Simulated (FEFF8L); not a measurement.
# ZnCu₂SnS₄: extended fine structure at the Sn K edge at several temperatures

ZnCu₂SnS₄ (space group I4̄2m, No. 121), with a = 5.397 Å and c = 10.791 Å. The EXAFS of the Sn atoms was computed with FEFF from the structure: scattering paths within 5.5 Å, amplitude factor 0.9. Left: the oscillations, weighted by k². Right: the size of their Fourier transform over k from 3 to 14.5 1/Å. The nearest neighbours are four S at 2.44 Å, eight Cu at 3.82 Å, four Zn at 3.82 Å and four S at 4.37 Å.

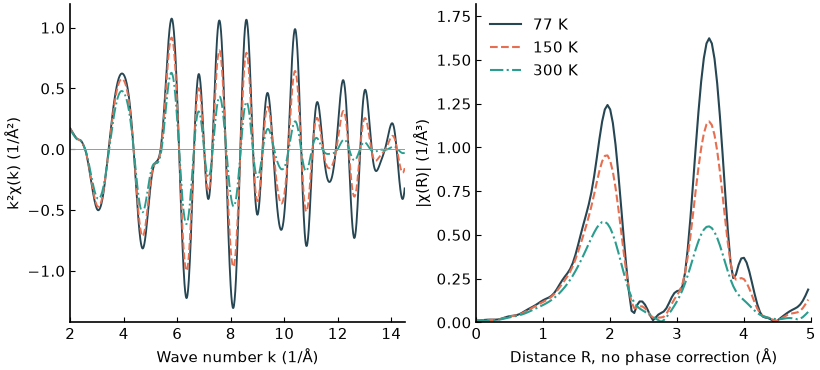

From 77 to 300 K the oscillations between 8 and 12 1/Å shrink to 32 % of their size, and the transform's peak at 3.48 Å, the highest at 77 K, to 34 %. The thermal motion of the atoms smears the distances, which damps the signal more the larger k is. Its size comes from a correlated Debye model with an assumed Debye temperature of 280 K, not from measured or computed vibrations. One Debye temperature serves for all pairs, so stiff bonds are damped too much and soft ones too little. One structure serves for all temperatures, so expansion and phase changes aren't included. The cell is a computed one, so distances may differ a little from measured ones.

Measured cost of the runs behind these results (FEFF8L, ZnCu2SnS4, core hole full), all on 1 thread of Arm Neoverse V1, shared host:

| run | runs | wall time |
| --- | --- | --- |
| EXAFS paths | 1 | 14 s |
| EXAFS from stored paths | 2 | 0.04 s each |

Each time is that of one step. Some steps read the files of earlier runs, which need not all be listed here.
